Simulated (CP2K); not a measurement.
# B3LYP/6-31G(d) (spherical functions) run of C3H6O (propylene oxide)

Aim: the energy change on altering one bond length of C3H6O (propylene oxide) at B3LYP/6-31G* (spherical functions), from 2 runs. 

The results are computed with CP2K 2026.2.

1 further run of the same task is left out (set aside as unsound or not needed).

**The experiment to reproduce.**

From NIST CCCBDB, for the gas: dipole moment 2.01 D.

The results are compared with them further down.

## (1) The system as given

The species is C3H6O (10 atoms), meant as a singlet with charge 0. SMILES: `CC1CO1`. Geometry: relaxed at PBE0-D4/def2-TZVP.

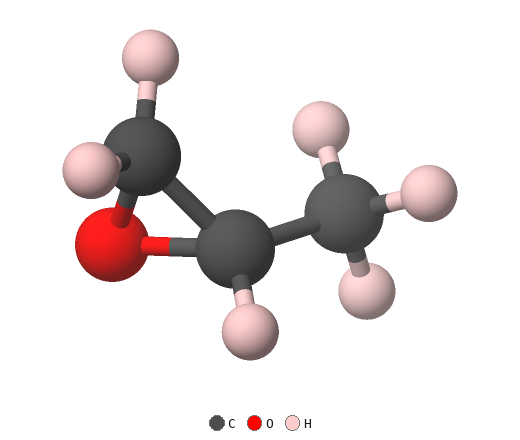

Viewed from a chosen angle; carbon dark grey, oxygen red, hydrogen pink.

## (2) The energy at B3LYP/6-31G(d) (spherical functions)

Contents of job.inp:

```
&FORCE_EVAL
  METHOD QUICKSTEP
  &DFT
    BASIS_SET_FILE_NAME ./6_31gs.basis
    POTENTIAL_FILE_NAME POTENTIAL
    CHARGE 0
    MULTIPLICITY 1
    &QS
      METHOD GAPW
      EPS_DEFAULT 1.0E-10
    &END
    &MGRID
      CUTOFF 280
      REL_CUTOFF 50
      NGRIDS 4
    &END
    &POISSON
      PERIODIC NONE
      POISSON_SOLVER MULTIPOLE
    &END
    &SCF
      SCF_GUESS ATOMIC
      EPS_SCF 1.0E-07
      MAX_SCF 80
      ADDED_MOS 10
      &DIAGONALIZATION
        ALGORITHM STANDARD
      &END
      &MIXING
        METHOD DIRECT_P_MIXING
        ALPHA 0.4
      &END
    &END
    &XC
      &XC_FUNCTIONAL
        &HYB_GGA_XC_B3LYP
        &END
      &END
      &HF
        FRACTION 0.2
        &SCREENING
          EPS_SCHWARZ 1.0E-10
          SCREEN_ON_INITIAL_P F
        &END
        &INTERACTION_POTENTIAL
          POTENTIAL_TYPE COULOMB
        &END
        &MEMORY
          MAX_MEMORY 1050
        &END
      &END
    &END
    &PRINT
      &MOMENTS
        PERIODIC F
        REFERENCE COM
        MAX_MOMENT 1
      &END
      &MO ON
        ENERGIES T
        OCCUPATION_NUMBERS T
        NDIGITS 6
        &EACH
          QS_SCF 0
        &END
        ADD_LAST NUMERIC
      &END
      &LOWDIN ON
      &END
      &HIRSHFELD OFF
      &END
    &END
  &END
  &SUBSYS
    &CELL
      ABC [angstrom] 10 9.8 11.2
      PERIODIC NONE
    &END
    &COORD
      C      0.210800     0.403200    -1.162600
      C      0.448800    -0.233800     0.169000
      C     -0.546800    -0.202400     1.234900
      O     -0.330600    -1.380700     0.475800
      H     -0.858600     0.462700    -1.372600
      H      0.629100     1.412900    -1.185300
      H      0.685000    -0.176600    -1.958300
      H      1.492600    -0.328400     0.468200
      H     -1.496300     0.297800     1.056000
      H     -0.234000    -0.254600     2.274900
    &END
    &TOPOLOGY
      &CENTER_COORDINATES
      &END
    &END
    &KIND C
      BASIS_SET 6-31Gs
      POTENTIAL ALL
      LEBEDEV_GRID 194
      RADIAL_GRID 100
    &END
    &KIND O
      BASIS_SET 6-31Gs
      POTENTIAL ALL
      LEBEDEV_GRID 194
      RADIAL_GRID 100
    &END
    &KIND H
      BASIS_SET 6-31Gs
      POTENTIAL ALL
      LEBEDEV_GRID 194
      RADIAL_GRID 100
    &END
  &END
&END
&GLOBAL
  PROJECT job
  RUN_TYPE ENERGY
  PRINT_LEVEL MEDIUM
&END
```

On the command line:

```
$ OMP_NUM_THREADS=1 cp2k.psmp job.inp > job.out
```

The log of the run:

```text
CP2K| version string:                                       CP2K version 2026.2
[...]
 GLOBAL| Method name                                                        CP2K
[...]
 GLOBAL| Run type                                                         ENERGY
[...]
 DFT| Spin restricted Kohn-Sham (RKS) calculation                            RKS
 DFT| Multiplicity                                                             1
[...]
 DFT| Charge                                                                   0
[...]
 FUNCTIONAL| HYB_GGA_XC_B3LYP:
[...]
 QS| Method:                                                                GAPW
[...]
 QS| Density cutoff [a.u.]:                                                140.0
[...]
 QS| Relative density cutoff [a.u.]:                                        25.0
[...]
                             - Atoms:                                         10
[...]
                             - Spherical basis functions:                     68
[...]
 Number of electrons:                                                         32
[...]
     1 P_Mix/Diag. 0.40E+00    2.6     0.51172662      -193.9386798731 -1.94E+02
[...]
    15 DIIS/Diag.  0.12E-06    1.2     0.00000005      -193.1034810706 -1.71E-13
  *** SCF run converged in    15 steps ***
[...]
  Overlap energy of the core charge distribution:               0.00000565737421
  Self energy of the core charge distribution:               -168.71120383823850
  Core Hamiltonian energy:                                    -25.15811121740650
  Hartree energy:                                              59.55694640257067
  Exchange-correlation energy:                                 -9.35916023884226
  Hartree-Fock Exchange energy:                                -5.18777542479645
[...]
                     Mulliken Population Analysis
 #  Atom  Element  Kind  Atomic population                           Net charge
       1     C        1          6.465983                             -0.465983
       2     C        1          5.877445                              0.122555
       3     C        1          6.102648                             -0.102648
       4     O        2          8.445047                             -0.445047
       5     H        3          0.843044                              0.156956
       6     H        3          0.849765                              0.150235
       7     H        3          0.839885                              0.160115
       8     H        3          0.863038                              0.136962
       9     H        3          0.857580                              0.142420
      10     H        3          0.855566                              0.144434
 # Total charge                             32.000000                 -0.000000
[...]
  Dipole moment [Debye]
    X=  0.4794768E+00 Y=  0.1869717E+01 Z=  0.1075232E+00  Total=      1.9332096
 ENERGY| Total FORCE_EVAL ( QS ) energy [hartree]           -193.103481070616425
[...]
```

Wall time 20 s (1 thread of Arm Neoverse V2, shared host); peak memory 0.63 GiB.

## (3) The distorted shape, same level

Contents of run.inp:

```
&GLOBAL
 PROJECT_NAME run
 RUN_TYPE ENERGY
 PRINT_LEVEL MEDIUM
&END GLOBAL

&FORCE_EVAL
 METHOD QS
 &DFT
  BASIS_SET_FILE_NAME ./6_31gs.basis
  POTENTIAL_FILE_NAME POTENTIAL
  &QS
   METHOD GAPW
   EPS_DEFAULT 1.0E-10
  &END QS
  &MGRID
   CUTOFF 280
   REL_CUTOFF 50
   NGRIDS 4
  &END MGRID
  &POISSON
   PERIODIC NONE
   POISSON_SOLVER MULTIPOLE
  &END POISSON
  &SCF
   SCF_GUESS ATOMIC
   EPS_SCF 1.0E-07
   MAX_SCF 100
   ADDED_MOS 5
   &DIAGONALIZATION
    ALGORITHM STANDARD
   &END DIAGONALIZATION
   &MIXING
    METHOD DIRECT_P_MIXING
    ALPHA 0.4
   &END MIXING
  &END SCF
  &XC
   &XC_FUNCTIONAL
    &HYB_GGA_XC_B3LYP
    &END HYB_GGA_XC_B3LYP
   &END XC_FUNCTIONAL
   &HF
    FRACTION 0.2
    &SCREENING
     EPS_SCHWARZ 1.0E-10
    &END SCREENING
    &MEMORY
     MAX_MEMORY 1050
    &END MEMORY
   &END HF
  &END XC
  &PRINT
   &MOMENTS
    PERIODIC F
    REFERENCE COM
    MAX_MOMENT 1
   &END MOMENTS
   &MO ON
    ENERGIES T
    OCCUPATION_NUMBERS T
    NDIGITS 6
    &EACH
     QS_SCF 0
    &END EACH
    ADD_LAST NUMERIC
   &END MO
   &LOWDIN ON
   &END LOWDIN
   &HIRSHFELD OFF
   &END HIRSHFELD
  &END PRINT
 &END DFT
 &SUBSYS
  &CELL
   ABC 10.8 9.8 11.2
   PERIODIC NONE
  &END CELL
  &COORD
   C     -0.624233     0.478879    -1.401958
   C     -0.386233    -0.158121    -0.070358
   C     -1.381833    -0.126721     0.995542
   O     -1.165633    -1.305021     0.236442
   H     -1.693633     0.538379    -1.611958
   H     -0.205933     1.488579    -1.424658
   H     -0.150033    -0.100921    -2.197658
   H      1.492600    -0.328400     0.468200
   H     -2.331333     0.373479     0.816642
   H     -1.069033    -0.178921     2.035542
  &END COORD
  &TOPOLOGY
   &CENTER_COORDINATES
   &END CENTER_COORDINATES
  &END TOPOLOGY
  &KIND C
   BASIS_SET 6-31Gs
   POTENTIAL ALL
   LEBEDEV_GRID 194
   RADIAL_GRID 100
  &END KIND
  &KIND O
   BASIS_SET 6-31Gs
   POTENTIAL ALL
   LEBEDEV_GRID 194
   RADIAL_GRID 100
  &END KIND
  &KIND H
   BASIS_SET 6-31Gs
   POTENTIAL ALL
   LEBEDEV_GRID 194
   RADIAL_GRID 100
  &END KIND
 &END SUBSYS
&END FORCE_EVAL
```

On the command line:

```
$ OMP_NUM_THREADS=1 cp2k.psmp -i run.inp > run.out 2>&1
```

The log of the run, cut to the lines that bear on the results:

```text
CP2K| version string:                                       CP2K version 2026.2
[...]
 GLOBAL| Method name                                                        CP2K
[...]
 GLOBAL| Run type                                                         ENERGY
[...]
 DFT| Spin restricted Kohn-Sham (RKS) calculation                            RKS
 DFT| Multiplicity                                                             1
[...]
 DFT| Charge                                                                   0
[...]
 FUNCTIONAL| HYB_GGA_XC_B3LYP:
[...]
 QS| Method:                                                                GAPW
[...]
 QS| Density cutoff [a.u.]:                                                140.0
[...]
 QS| Relative density cutoff [a.u.]:                                        25.0
[...]
                             - Atoms:                                         10
[...]
                             - Spherical basis functions:                     68
[...]
 Number of electrons:                                                         32
[...]
     1 P_Mix/Diag. 0.40E+00    2.6     0.46787339      -193.7079941426 -1.94E+02
[...]
    18 DIIS/Diag.  0.13E-06    1.2     0.00000003      -192.9852349443  1.99E-13
  *** SCF run converged in    18 steps ***
[...]
  Overlap energy of the core charge distribution:               0.00000477857790
  Self energy of the core charge distribution:               -168.71120383823850
  Core Hamiltonian energy:                                    -25.56508124538952
  Hartree energy:                                              59.93302872088420
  Exchange-correlation energy:                                 -9.21815439139751
  Hartree-Fock Exchange energy:                                -5.14231106653946
[...]
                     Mulliken Population Analysis
 #  Atom  Element  Kind  Atomic population                           Net charge
       1     C        1          6.479877                             -0.479877
       2     C        1          5.747659                              0.252341
       3     C        1          6.112519                             -0.112519
       4     O        2          8.404303                             -0.404303
[...]
  Dipole moment [Debye]
    X= -0.1064736E+01 Y=  0.1871166E+01 Z= -0.2814718E+00  Total=      2.1712098
 ENERGY| Total FORCE_EVAL ( QS ) energy [hartree]           -192.985234944320581
[...]
```

It took 25 s on 1 thread of Arm Neoverse V2, shared host; peak memory 0.69 GiB.

## (4) What came out

Level: B3LYP/6-31G* (spherical functions).

| quantity | value |
| --- | --- |
| first shape: total energy | -193.10348 Eh |
| first shape: dipole moment | 1.93 D |
| first shape: HOMO energy | -7.13 eV |
| first shape: LUMO energy | 2.92 eV |
| first shape: HOMO–LUMO gap | 10.05 eV |
| distorted shape: total energy | -192.98523 Eh |
| distorted shape: dipole moment | 2.17 D |
| distorted shape: HOMO energy | -6.92 eV |
| distorted shape: LUMO energy | -1.54 eV |
| distorted shape: HOMO–LUMO gap | 5.38 eV |
| energy change with the C2–H8 bond stretched from 1.090 to 1.962 Å | 3.218 eV |

**Reading.** With the C2–H8 bond stretched from 1.090 to 1.962 Å the energy rises by 3.22 eV (74 kcal/mol). The first shape isn't relaxed at this level, so the change isn't measured from a minimum. A restricted reference can't describe the breaking bond well at this length. Experiment gives 2.01 D for the dipole moment (NIST CCCBDB), so the computed value is 0.08 D (4 %) too low.
